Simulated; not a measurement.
# Bands by layer and vacuum level of bilayer YCl, part 4 of 4

Wanted: the bands by layer, the work function or ionisation potential, and valence spectra of bilayer YCl.

DFT, LDA, plane-wave PAW, default files, scalar-relativistic (the session's first sound run).

So far, work function, upper face (eV): step 3 (relaxation) 5.00; step 4 (bands by layer) 4.97.

## (5) With r²SCAN

This step: DFT, r2SCAN, plane-wave PAW, default files, scalar-relativistic.

The run is repeated with r²SCAN on the same cell, to see how much the levels hang on the functional.

input.yaml reads:

```yaml
crystal:
  lattice:
    - [3.5564792317, 0.0, 0.0]
    - [-1.7782396159, 3.0800013627, 0.0]
    - [0.0, 0.0, 30.324085]
  atoms:
    - { symbol: Cl, position: [0.0, 0.0, 0.7499400271] }
    - { symbol: "Y", position: [0.6666666667, 0.3333333333, 0.6921533141] }
    - { symbol: "Y", position: [0.3333333333, 0.6666666667, 0.6010114019] }
    - { symbol: Cl, position: [0.0, 0.0, 0.5435885796] }
    - { symbol: Cl, position: [0.3333333333, 0.6666666667, 0.4564114204] }
    - { symbol: "Y", position: [0.0, 0.0, 0.3989885981] }
    - { symbol: "Y", position: [0.6666666667, 0.3333333333, 0.3078466859] }
    - { symbol: Cl, position: [0.3333333333, 0.6666666667, 0.2500599729] }
kpoints:
  mp_grid: { grid: [12, 12, 1] }
scf:
  occupations: { method: fermi_dirac, width: 0.02 }
  n_extra_bands: 12
hamiltonian:
  xc: r2scan
  pseudopotentials: { kind: paw }
output:
  forces: true
  write_potential: true
  volumetric_format: []
  eigenstates:
    kpoints:
      - [0.33333333, 0.33333333, 0.0]
      - [0.31666667, 0.31666667, 0.0]
      - [0.3, 0.3, 0.0]
      - [0.28333333, 0.28333333, 0.0]
      - [0.26666667, 0.26666667, 0.0]
      - [0.25, 0.25, 0.0]
      # [... 40 more points ...]
      - [0.36666667, 0.26666667, 0.0]
      - [0.35, 0.3, 0.0]
    e_range: [-8.0, 6.0]
    unfold:
      supercell_matrix: [[1, 0, 0], [0, 1, 0], [0, 0, 1]]
      layers:
        axis: 3
        edges: [0.118152, 0.353418, 0.396641, 0.603359, 0.646581, 0.881848]
```

Run with:

```
dft run input.yaml --threads 4 --pin off --max-ram 8192MiB --backend cpu --events-out ev --progress --plain --runs-dir out
```

Numbers of over 12 decimals in the logs are rounded to 6 here.

The log of the run:

```text
[...]
Crystal: 8 atoms, lattice volume = 332.169 Å³
Basis set: ecut = 500 eV, 8499 PW (Γ), exchange–correlation on 108×108×900 points (64 copies of the dense FFT grid, shifted against one another)
Bands: 48, of which v1, the nominal top of the filled ones, is band 36 counted from 1 (35 counted from 0)
Symmetry: 12 space group operations
[...]
k-points: 19 of 144
[...]
SCF iter   1: F=—  HF=-19785.808850 eV  |F-HF|=—  |Δ(HF+E_count)|=         —  Δρ=5.22e-3  dr2=3.82e-1  dr2_τ=4.56e-2  ethr=1.77e-3  ⟨swp⟩=8.5  Hψ=4299  notcnv=0  defer=17
[...]
SCF iter  10: F=-19786.006040 eV  HF=-19786.006040 eV  |F-HF|=3.00e-8  |Δ(HF+E_count)|=   1.96e-7  Δρ=3.56e-6  dr2=4.61e-8  dr2_τ=1.36e-9  ethr=1.39e-10  ⟨swp⟩=19.8  Hψ=7989  notcnv=0
SCF 1 converged in 10 iterations: F = -19786.006040 eV  dr2 = 4.61e-8
[...]
SCF converged after 10 iterations
Free energy (F): -19786.006040 eV
[...]
Internal energy: -19785.987307 eV  (E = F + TS)
E sigma→0 (E₀):  -19785.996674 eV
Entropy (-TS):   -0.018733 eV (-2.342 meV/atom)
Fermi energy:    3.318046 eV
[...]
--- Forces (eV/Å), atoms counted from 1 ---
  atom   1  Cl    -0.00000000    -0.00000000     0.50985456
  atom   2  Y     -0.00000000     0.00000000    -0.04601150
  atom   3  Y      0.00000000    -0.00000000     0.14334717
  atom   4  Cl    -0.00000000    -0.00000000    -0.22926739
  atom   5  Cl     0.00000000     0.00000000     0.22926739
  atom   6  Y     -0.00000000     0.00000000    -0.14334717
  atom   7  Y      0.00000000    -0.00000000     0.04601150
  atom   8  Cl     0.00000000     0.00000000    -0.50985456
  max |Σ_I F_I| component: 1.11e-16 eV/Å
--- Band table (eV; the first three rows and the last of 19) ---
  k-point 0: bands = [... 32 lower, 1.0871, 1.3442, 2.8598, 3.0543, 5.2438, 5.2973, 5.4400, 5.4400, ... 8 higher]
  k-point 1: bands = [... 32 lower, 1.2114, 1.4018, 2.9300, 3.0598, 5.1411, 5.1793, 5.3377, 5.3733, ... 8 higher]
  k-point 2: bands = [... 32 lower, 1.4534, 1.5220, 3.0726, 3.0835, 4.5725, 4.6032, 5.3544, 5.3981, ... 8 higher]
  k-point 18: bands = [... 32 lower, 2.7936, 2.7936, 3.3557, 3.3584, 3.3635, 3.3635, 5.9559, 6.1344, ... 8 higher]
```

Elapsed: 30 s, on 4 threads of Arm Neoverse V1, shared host; peak memory 1.5 GiB.

This step gave:

| Quantity | Value |
| --- | --- |
| free energy | -19786.0060 eV |
| energy at zero smearing | -19785.9967 eV |
| smearing term TS | 0.01873 eV |
| Fermi energy | 3.318 eV |
| work function, upper face | 4.816 eV |
| work function, lower face | 4.816 eV |

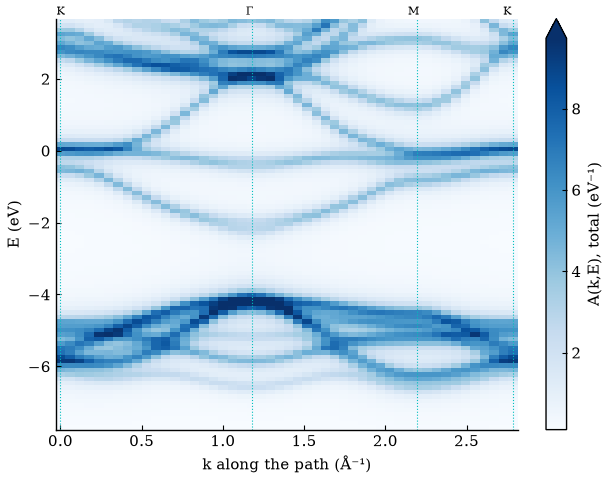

A(k,E), total over k along the path and E. Zero: Fermi level.

Peaks of A(k,E) at the labelled points: for each region the eleven nearest the zero at most, each over 6 % of that point's highest, and the highest may be left out; weight and spread sum the levels within three half widths or 0.3 eV, so near peaks share levels. Peaks of the spectral function, the first 40 of 74 rows:

```csv
point,weight on,E (eV),A (1/eV),weight near the peak,rms spread of levels (eV)
K,total,-5.82,9.549,8,0.226
K,total,-5.48,7.149,9,0.312
K,total,-5.04,6.322,6,0.271
K,total,-4.8,5.86,4,0.13
K,total,-0.52,4.86,2,0
K,total,0.04,8.825,4,0.003
K,total,2.82,6.752,6,0.234
K,total,3.26,5.368,5,0.202
K,top,-5.78,2.544,1.998,0.173
K,top,-5.44,2.707,2.996,0.304
K,top,-5.06,2.472,1.989,0.2
K,top,-0.52,1.213,0.5,0
K,top,0.04,2.203,0.999,0.002
K,top,2.82,2.146,1.497,0.214
K,top,3.26,1.318,1.455,0.21
K,middle,-5.88,5.185,3.894,0.188
K,middle,-4.78,4.254,1.93,0.009
K,middle,-0.52,0.673,0.259,0
K,middle,0.04,1.576,0.715,0.003
K,middle,2.66,1.704,1.276,0.158
K,middle,2.96,1.813,1.832,0.252
K,middle,3.24,1.563,1.206,0.16
Γ,total,-6.56,2.405,1,0
Γ,total,-5.84,4.498,2,0.023
Γ,total,-5.18,2.772,1,0
Γ,total,-4.16,14.35,8,0.087
Γ,total,-2.22,2.852,2,0.129
Γ,total,-2,2.846,2,0.129
Γ,total,-0.42,3.149,2,0.097
Γ,total,-0.3,3.148,2,0.097
Γ,total,2.12,10.72,6,0.091
Γ,total,2.72,9.048,4,0.026
Γ,total,3.66,4.57,2,0
Γ,top,-5.84,2.019,0.953,0.023
Γ,top,-4.14,4.244,2,0.014
Γ,top,-2.2,0.704,0.512,0.128
Γ,top,-2,0.753,0.512,0.128
Γ,top,-0.42,0.791,0.492,0.097
Γ,top,2.12,2.641,1.474,0.091
Γ,top,2.72,2.279,1.009,0.026
```

The planar mean, electrostatic potential oscillates, so the rows of the table below give means over windows of 2.29 Å about each position, cut where the curve ends. Its maxima inside the range that stand out by 2 % of the span (Å: eV): 8.4: -3.88, 10.8: 0.660, 13.1: -4.04, 15.2: 3.81, 17.3: -4.04, 19.5: 0.660, 22.0: -3.88. Its minima: 7.7: -7.23, 9.3: -14.0, 12.1: -14.0, 13.7: -7.33, 16.6: -7.33, 18.2: -14.0, 21.0: -14.0, 22.6: -7.23.

From the Fermi level. The planar mean, electrostatic potential by z; means over each step:

```csv
z (Å),"planar mean, electrostatic potential (eV)"
1.15,4.82
3.44,4.82
5.72,4.34
8.02,-6.18
10.30,-5.21
12.59,-8.90
14.88,-0.116
17.18,-7.74
19.46,-4.62
21.75,-8.62
24.04,2.44
26.34,4.82
28.62,4.82
```

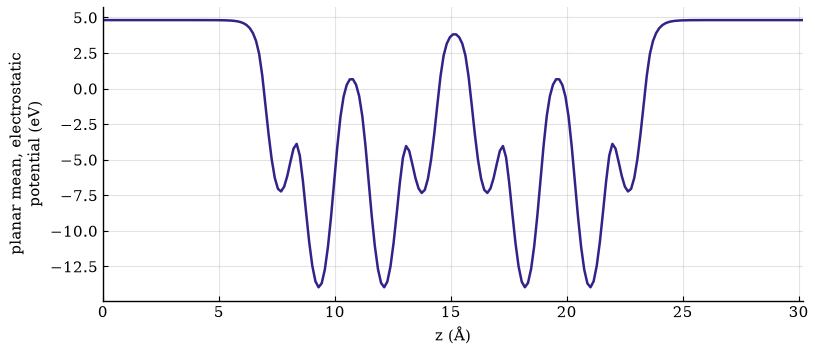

Planar mean, electrostatic potential, plotted against z.

Levels are drawn here with a half width of 0.15 eV, so heights of A(k,E) don't compare between steps with other widths.

The two runs compared:

```csv
quantity,this run,base run,difference
"work function, upper face (eV)",4.8163,4.9681,-0.152
"work function, lower face (eV)",4.8163,4.9681,-0.152
```

The two runs differ clearly in the work function, upper face: 4.82 eV against 4.97 eV.

## (6) Outcome

```json
{"work function": "4.97 eV", "Y 4d centre of the filled part above −10 eV, from the plotted curve, layer 3": "-1.70 eV"}
```

What this shows: The Fermi level of bilayer YCl lies 4.97 eV below the vacuum. At 21.2 eV the valence spectrum has its highest listed peaks within 10.8 eV at 0.1 eV (Y 4d) and 4.8 eV (Cl 3p). At 1486.7 eV the valence spectrum has its highest listed peaks within 13 eV at 0.1 eV (Y 4d) and 4.8 eV (Cl 3p), and the deeper Y 4p line at 22.4 eV is higher still (without the spin–orbit splitting that a measurement shows). The shell named is the one with most of the intensity, cross sections included, not always the one with most states there. With r²SCAN, the work function moves from 4.97 to 4.82 eV. Small or evenly spaced maxima in the DOS and spectra can be ripples of the k-mesh.

[Logs are printed without paths, hosts, clocks, repeated set-up lines and the standing remarks that a program may print on its own settings, such as how far it seeks lower states.]

[Hosts, paths, dates, database ids (printed as entryN), source tags and the programs' standing remarks are cut or masked in the printed files.]

[Maps of the electrostatic potential energy from the program leave out the sawtooth potential of an applied field or a dipole correction, so their vacuum need not be flat; work functions include it.]
